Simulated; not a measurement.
# Na vacancy in Na₂MoO₄: how the atoms around it move

A Na vacancy in Na₂MoO₄, a crystal with space group Fd3̄m: charge state +1, in a supercell of 55 atoms whose total spin moment was set to 2 μB. The atoms were relaxed with PBEsol.

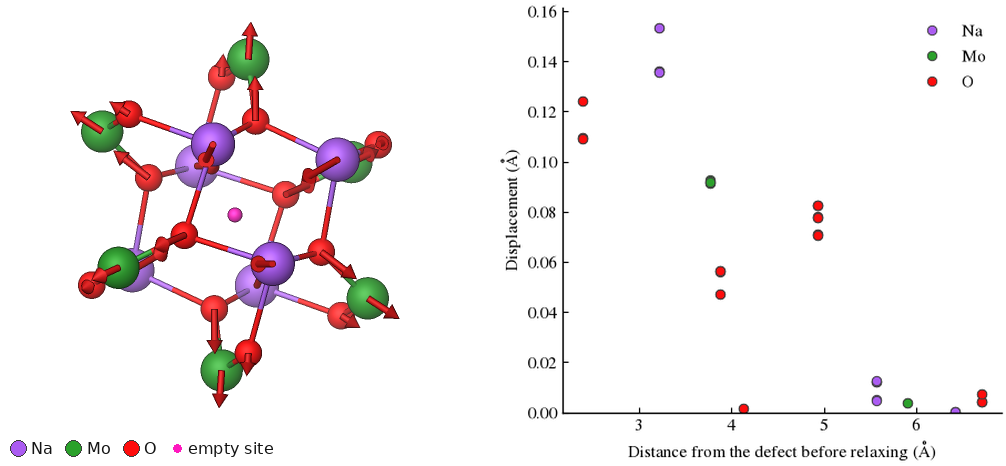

Left: the surroundings of the defect before relaxing, with arrows 10 times as long as the displacements. Right: how far each atom moves.

The nearest neighbours of the empty site are six O. Their distance from it grows from 2.39 to 2.50 Å on average. The largest displacement is 0.15 Å; beyond 4.5 Å, half the shortest distance between a defect and its periodic image, no atom moves by more than 0.09 Å.

The run (relaxation of atoms, PBEsol, spin-polarised, Na15Mo8O32, 55 atoms, charge +1, k-mesh 1×1×1, cutoff 420 eV) took 4.1 min on 4 threads of Arm Neoverse V1, shared host.
